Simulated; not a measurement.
# Relaxation around Pt on the Mg site in MgO

Pt on the Mg site in MgO, a crystal with space group Fm3̄m: neutral, in a supercell of 54 atoms whose total spin moment was set to 2 μB. The atoms were relaxed with r²SCAN.

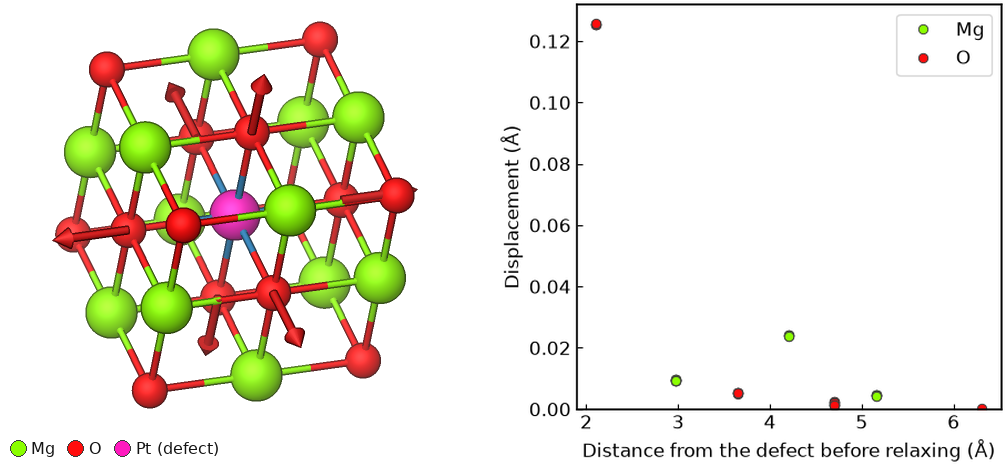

Left: the surroundings of the defect before relaxing, with arrows 12 times as long as the displacements. Right: how far each other atom moves.

The nearest neighbours of the Pt atom are six O. Their distance from it grows from 2.10 to 2.23 Å on average. The largest displacement of another atom is 0.13 Å; beyond 4.5 Å, half the shortest distance between a defect and its periodic image, no atom moves by more than 0.01 Å.

Cost of the run (relaxation of atoms, r2SCAN, spin-polarised, Mg26PtO27, 54 atoms, k-mesh 1×1×1, cutoff 500 eV): 2.6 min of wall time on 4 threads of Arm Neoverse V1, shared host.
